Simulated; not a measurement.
# Mo_Si in SiO2 (P3_121), charge −1, part 2 of 2

Aim: the structure, spin and electronic states of Mo_Si in SiO2 (P3_121) with charge −1. The model is a cell of 72 host atoms with 1 Si taken out and 1 Mo put in.

Plane-wave PAW DFT, r2SCAN; relaxation and single points of a defect supercell at fixed charge in a uniform background.

So far: The structure; Geometry, r2SCAN.

## Step 2: Geometry, r2SCAN (continued)

Level of this step: plane-wave PAW DFT, r2SCAN; relaxation of all atoms of a defect supercell at fixed charge in a uniform background; PAW set soft_1.

Step by step:

| step | energy less that of the first step (eV) | largest force component (eV/Å) |
| --- | --- | --- |
| 1 | 0.0000 | 20.4773 |
| 2 | -9.5927 | 5.7754 |
| 3 | -12.7019 | 4.0731 |
| 4 | -14.1029 | 0.6473 |
| 5 | -14.4203 | 0.3873 |
| 6 | -14.4715 | 0.2127 |
| 7 | -14.5109 | 0.2470 |
| 8 | -14.5130 | 0.2454 |
| 9 | -14.5296 | 0.1043 |
| 10 | -14.5370 | 0.0939 |
| 11 | -14.5444 | 0.0790 |
| 12 | -14.5493 | 0.0640 |
| 13 | -14.5503 | 0.0840 |
| 14 | -14.5509 | 0.0309 |
| 15 | -14.5512 | 0.0166 |

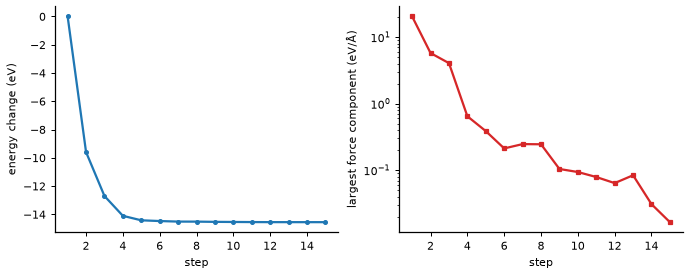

Energy and largest force along the relaxation.

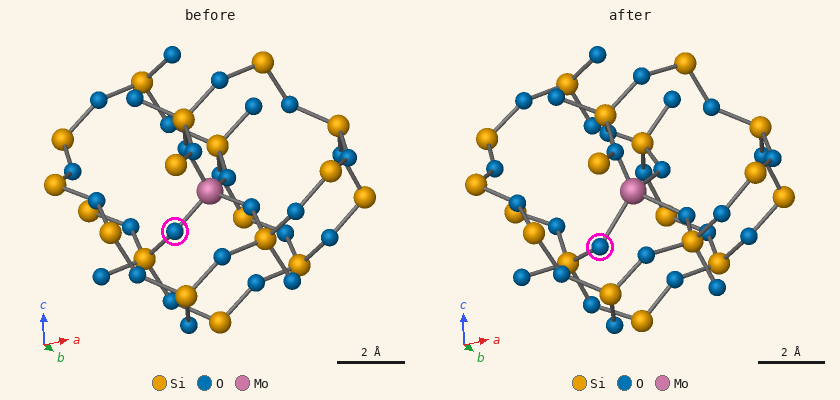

Before and after: the atoms that start within 5 Å of the centre. O4, which moves most, is ringed if it is among them.

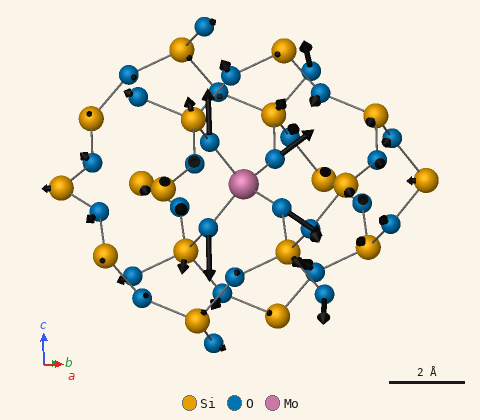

Displacements in the relaxation from the typed sites near the centre, exaggerated, the mean shift taken out; the longest in the cell stands for 0.54 Å.

The atoms that moved most (Å, from the sites as typed, ahead of the random displacement, the mean shift of all atoms taken out):

| atom | dx | dy | dz | length |
| --- | --- | --- | --- | --- |
| O4 | 0.134 | -0.087 | -0.514 | 0.538 |
| O16 | -0.135 | 0.080 | 0.510 | 0.534 |
| O14 | 0.153 | 0.347 | 0.268 | 0.465 |
| O9 | 0.223 | 0.302 | -0.265 | 0.460 |
| O35 | -0.288 | 0.122 | 0.277 | 0.418 |
| O42 | 0.249 | -0.188 | -0.273 | 0.415 |
| O36 | -0.002 | 0.182 | 0.112 | 0.214 |
| O41 | 0.160 | 0.088 | -0.109 | 0.213 |

The largest force component ends at 0.0166 eV/Å, within the tolerance of 0.02 eV/Å. The energy fell by 14.55 eV, counted from the randomly displaced start.

Neighbours of Mo10 at the end:

| atom | distance (Å) |
| --- | --- |
| O16 | 1.976 |
| O4 | 1.976 |
| O9 | 1.988 |
| O14 | 1.989 |
| Si2 | 3.123 |
| Si12 | 3.128 |
| Si30 | 3.242 |
| Si38 | 3.243 |

## Step 3: Levels and charges at this geometry

The relaxed structure is kept and the sampling changed to a 2×2×2 shifted mesh. This run also reports how far each state near the gap is spread, and the spin density at the nuclei.

The sampling is now a 2×2×2 shifted mesh.

File qm1_M3.point/input.yaml:

```yaml
crystal:
  checkpoint: "../qm1_M3.relax.run"
  host: checkpoint
total_charge: -1
basis:
  ecutwfc: 500
  xc_grid: 2
hamiltonian:
  xc: r2scan
  pseudopotentials: { kind: paw, paw: { folder: soft_1 } }
kpoints:
  mp_grid: { grid: [2, 2, 2], shift: [0.5, 0.5, 0.5] }
magnetization:
  spin_polarized: true
  initial_magnetization: 3
  spin_locking: { lock_magnetization: hard }
scf:
  occupations: { method: fermi_dirac, width: 0.01 }
  max_iter: 60
output:
  forces: true
  eigenvalues: true
  charged_corrections:
    epsilon: [2.49, 2.49, 2.52]
    static_epsilon: [4.64, 4.64, 4.86]
    defect_position: [0.265514, 0.265514, 0.5]
  eigenstates: { localisation: true }
  populations: true
  efg: {}
checkpoint:
  read: "../qm1_M3.relax.run"
  write: "../qm1_M3.point.run"
  compress: false
  write_wavefunctions: false
  write_every: 100000
```

Run with:

```
> dft run input.yaml --threads 4 --pin off --max-ram 15073MiB --backend cpu --events-out ev --progress --plain --runs-dir out
```

Numbers of over 12 decimals in the logs are rounded to 6 here.

The program printed:

```text
[...]
crystal.checkpoint: the structure is that of <dir>, a `relax` run, at its step 15: its result, under r2scan at a charge of -1 e; 72 atoms read, 1 with a starting moment; crystal.structure_sha256 for this input is
Mo: output.efg is read without spin–orbit coupling, which moves field gradients at and beside such atoms by some per cent and up to a factor of two; PAW files take it under magnetization.noncollinear and magnetization.spin_orbit
[...]
Crystal: 72 atoms, lattice volume = 908.797 Å³
Basis set: ecut = 500 eV, 23025 PW (Γ), exchange–correlation on 144×144×160 points (8 copies of the dense FFT grid, shifted against one another)
Bands: 271, of which v1, the nominal top of the filled ones, is band 198 counted from 1 (197 counted from 0)
Symmetry: 1 space group operations
[...]
k-points: 4 of 8 (time reversal used)
[...]
Stability of the state it starts from, as read at its close in the collinear treatment: not read, because the mixer in use, unlike msr1, does not test its closes by its own steps (another_mixer); its run was given moments
Starting moments: Σ|m| = 3 μB on 1 of 72 sites; this step starts from the density that it was given
[...]
SCF iter   5: F=-47038.299387 eV  HF=-47038.299387 eV  |F-HF|=1.14e-8  |Δ(HF+E_count)|=   7.77e-8  Δρ=1.40e-6 (↑1.36e-6 ↓1.40e-6)  dr2=6.41e-8  dr2_τ=5.86e-10  dr2_m=5.47e-10  M=3.000 μB ∫|m|=3.058 μB  ethr=2.53e-11  ⟨swp⟩=8.1  Hψ=8527  notcnv=0
SCF 1 converged in 5 iterations: F = -47038.299387 eV  dr2 = 6.41e-8
[...]
this state was not tested for a lower state beside it, because the mixer in use, unlike msr1, does not test its closes by its own steps (another_mixer; see scf.mixing.algorithm and scf.lower_state_search)
SCF converged after 5 iterations
Magnetization: 3.0000 μB (199.0000 up, 196.0000 down)
Absolute magnetization: 3.0604 μB (∫|ρ↑−ρ↓|, with the PAW one-centre terms)
[...]
Per-site moments (μB) at R_I (Å): [(4.1382496287092264e-5, 0.663741), (0.00187947, 0.657004), (1.9082809448305565e-5, 0.662455), [... 69 left out ...]
Free energy (F): -47038.299387 eV
[...]
Internal energy: -47038.299387 eV  (E = F + TS)
E sigma→0 (E₀):  -47038.299387 eV
Fermi energy:    7.778720 (↑ 7.778720, ↓ 5.819534) eV
[...]
--- Forces (eV/Å), atoms counted from 1 ---
  atom   1  Si    -0.00067356    -0.00285605    -0.00327244
  atom   2  Si     0.00742926    -0.00437876     0.00699730
  [... 1 atom left out ...]
  atom   4  O      0.00109236    -0.00773805    -0.00366637
  [... 4 atoms left out ...]
  atom   9  O     -0.01063133    -0.00168623     0.00359985
  atom  10  Mo     0.01365540     0.01401501     0.00761768
  [... 1 atom left out ...]
  atom  12  Si    -0.00485217     0.00094188    -0.00037171
  [... 1 atom left out ...]
  atom  14  O     -0.00072591    -0.00026179     0.00039228
  [... 1 atom left out ...]
  atom  16  O     -0.01442760     0.00032943    -0.00510352
  [... 13 atoms left out ...]
  atom  30  Si     0.01076318    -0.01368530    -0.00559062
  [... 7 atoms left out ...]
  atom  38  Si    -0.01490042     0.00045679     0.00474614
  [... 6 atoms left out ...]
  atom  45  O      0.00034849    -0.00071787    -0.00097808
  [... 27 atoms left out ...]
  max |Σ_I F_I| component: 6.26e-4 eV/Å
--- PAW observables at the nuclei: V_zz in 10²¹ V/m², potentials from the cell's mean, atoms counted from 1 ---
  [... 2 lines on atoms farther from the defect left out ...]
  atom   2  Si V_zz =    -2.563561   η = 0.4183   by run symmetry: allowed
            electrostatic potential = -1354.802956 V   contact ρ = 12845.952344 e/Å³   contact ρ_s (e/Å³): all electrons +0.148458, valence +0.148430
  [... 2 lines on atoms farther from the defect left out ...]
  atom   4  O  V_zz =    +4.938568   η = 0.6563   by run symmetry: allowed
[...]
atom   9  O  V_zz =    +5.617254   η = 0.5973   by run symmetry: allowed
[...]
atom  10  Mo V_zz =    +7.879269   η = 0.4011   by run symmetry: allowed
[...]
atom  12  Si V_zz =    -2.562211   η = 0.4081   by run symmetry: allowed
[...]
atom  14  O  V_zz =    +5.572488   η = 0.6104   by run symmetry: allowed
[...]
atom  16  O  V_zz =    +4.982790   η = 0.6628   by run symmetry: allowed
[...]
atom  30  Si V_zz =    -2.662663   η = 0.2324   by run symmetry: allowed
[...]
atom  38  Si V_zz =    -2.648728   η = 0.2388   by run symmetry: allowed
[...]
atom  45  O  V_zz =    +9.250460   η = 0.1975   by run symmetry: allowed
[...]
F Makov-Payne    = n/a  (the rows are of the electrons' constant alone; dft place-levels tells what screens the charge)
[...]
--- Band table (eV; the first three rows and the last of 8) ---
[...]
[... further k-points left out ...]
--- Löwdin populations: 72 sites ---
  site symbol       q [e]    m [muB]
     0     Si      2.2032     0.0004
     1     Si      2.2554     0.0013
  [... 1 atom left out ...]
     3      O      6.7839     0.0580
  [... 4 atoms left out ...]
     8      O      6.7909     0.0750
     9     Mo     12.6855     2.6219
  [... 1 atom left out ...]
    11     Si      2.2546     0.0011
  [... 1 atom left out ...]
    13      O      6.7923     0.0760
  [... 1 atom left out ...]
    15      O      6.7832     0.0575
  [... 13 atoms left out ...]
    29     Si      2.2585     0.0131
  [... 7 atoms left out ...]
    37     Si      2.2579     0.0131
  [... 6 atoms left out ...]
    44      O      6.7978     0.0021
  [... 27 atoms left out ...]
  spilling = 0.013240 (of n_electrons = 395.000000)
```

Run time: 2.2 min. Hardware: 4 threads of Intel Xeon 6975P-C (Granite Rapids), shared host; peak memory 6.4 GiB.

Under r2SCAN at a 2×2×2 shifted mesh the largest force component on this structure is 0.01 eV/Å.

States next to the filling edge at the first k-point, on the run's own zero (eigenstates.tsv). The participation number counts the atoms that a state is spread over, of 72; bands count from 0.

| spin | band | energy (eV) | occupation | participation | largest share on | share |
| --- | --- | --- | --- | --- | --- | --- |
| down | 190 | 2.183 | 1.00 | 21.1 | O16 | 0.11 |
| down | 191 | 2.305 | 1.00 | 8.3 | O4 | 0.24 |
| down | 192 | 2.383 | 1.00 | 15.3 | O4 | 0.13 |
| down | 193 | 2.561 | 1.00 | 6.2 | O14 | 0.27 |
| down | 194 | 2.709 | 1.00 | 5.0 | O9 | 0.34 |
| down | 195 | 2.792 | 1.00 | 6.3 | O14 | 0.29 |
| down | 196 | 8.895 | 0.00 | 2.4 | Mo10 | 0.64 |
| down | 197 | 9.264 | 0.00 | 1.9 | Mo10 | 0.71 |
| down | 198 | 9.505 | 0.00 | 3.9 | Mo10 | 0.49 |
| down | 199 | 9.610 | 0.00 | 2.3 | Mo10 | 0.65 |
| down | 200 | 9.757 | 0.00 | 22.5 | Mo10 | 0.18 |
| up | 193 | 2.427 | 1.00 | 8.0 | O9 | 0.23 |
| up | 194 | 2.475 | 1.00 | 7.6 | O9 | 0.24 |
| up | 195 | 2.662 | 1.00 | 7.5 | O14 | 0.23 |
| up | 196 | 6.034 | 1.00 | 2.1 | Mo10 | 0.67 |
| up | 197 | 6.364 | 1.00 | 2.0 | Mo10 | 0.69 |
| up | 198 | 7.156 | 1.00 | 2.2 | Mo10 | 0.67 |
| up | 199 | 8.412 | 0.00 | 2.5 | Mo10 | 0.61 |
| up | 200 | 9.002 | 0.00 | 2.6 | Mo10 | 0.60 |
| up | 201 | 9.641 | 0.00 | 65.2 | Mo10 | 0.03 |
| up | 202 | 10.340 | 0.00 | 48.4 | O32 | 0.04 |
| up | 203 | 10.363 | 0.00 | 49.6 | O45 | 0.04 |

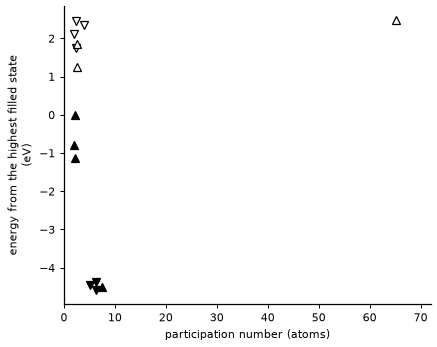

States next to the filling edge at the first k-point: energy against spread. Filled marks are occupied, open marks empty; triangles up and down are the spins.

Under r2SCAN at the first k-point of a 2×2×2 shifted mesh, the highest filled state is spin up, spread over 2 of 72 atoms, and the lowest empty one, 1.26 eV above it, is spin up, spread over 3 of 72 atoms.

Löwdin populations of the atoms near the centre, and their excess over far atoms of the same element, which can also hold differences between inequivalent host sites (the log counts sites from 0):

| atom | distance from the centre (Å) | electrons | excess |
| --- | --- | --- | --- |
| Mo10 | 0.01 | 12.685 | - |
| O16 | 1.97 | 6.783 | -0.012 |
| O4 | 1.98 | 6.784 | -0.011 |
| O9 | 1.99 | 6.791 | -0.004 |
| O14 | 1.99 | 6.792 | -0.003 |
| Si12 | 3.12 | 2.255 | 0.048 |
| Si2 | 3.12 | 2.255 | 0.049 |
| Si30 | 3.24 | 2.258 | 0.052 |

The largest moments in the atoms' spheres: Mo10 1.46, O14 0.05, O9 0.05, O4 0.04, O16 0.04, Si38 0.00 μB.

Contact couplings A = (2/3) μ0 ge μB gN μN ρs / (2S h), for each element's most abundant magnetic isotope:

| atom | isotope | distance from the centre (Å) | contact spin density (e/Å³) | A (MHz) |
| --- | --- | --- | --- | --- |
| Mo10 | 95Mo | 0.01 | -3.80 | 54.9 |
| Si38 | 29Si | 3.24 | 0.271 | -11.9 |
| Si30 | 29Si | 3.24 | 0.267 | -11.7 |
| O14 | 17O | 1.99 | 0.356 | -10.7 |
| O9 | 17O | 1.99 | 0.347 | -10.4 |
| Si12 | 29Si | 3.12 | 0.151 | -6.6 |
| Si2 | 29Si | 3.12 | 0.148 | -6.5 |
| O16 | 17O | 1.97 | 0.0940 | -2.8 |
| O4 | 17O | 1.98 | 0.0934 | -2.8 |
| O45 | 17O | 3.36 | 0.0547 | -1.6 |

## Step 4: Results

| Item | Value |
| --- | --- |
| charge | −1 |
| total moment | 3.00 μB, locked in the input |
| energy gained in the first finished relaxation of this state as set up | 14.55 eV, from the randomly displaced start |
| largest displacement from the ideal sites | 0.54 Å |
| neighbours of Mo10 | O 1.98, O 1.98, O 1.99, O 1.99, Si 3.12, Si 3.13 Å |
| move of Mo10 off its site | 0.01 Å |
| highest filled state at the first k-point | spin up, spread over 2 of 72 atoms |
| lowest empty state at the first k-point | 1.26 eV above it, spin up, spread over 3 of 72 atoms |
| largest contact hyperfine coupling | 55 MHz (95Mo, Mo10) |

In words: At charge −1 the cell relaxes by 14.55 eV from its start (a figure that depends in part on that start) in its first finished relaxation; after the last one (r2SCAN) atoms stand up to 0.54 Å from the ideal sites; at the first k-point the highest filled state is spread over 2 of 72 atoms and the lowest empty one lies 1.26 eV above it. The energy fell by 14.551 eV from the randomly displaced start; against the sites as typed, O4 ends farthest off, by 0.54 Å, once the mean shift is taken out. What this leaves open: r2SCAN makes the gap too small and tends to spread out bound carriers.

[Logs are printed without paths, hosts, clocks, repeated set-up lines and the standing remarks that a program may print on its own settings, such as how far it seeks lower states.]

[Hosts, paths, dates, database ids (printed as entryN), source tags and the programs' standing remarks are cut or masked in the printed files.]

[A defect's name tells the site on which it was built; relaxed atoms can leave that site.]

[For some hosts the program warned that the k-mesh of the response run may be too coarse for force constants and the static dielectric constant; such warnings are not shown here.]
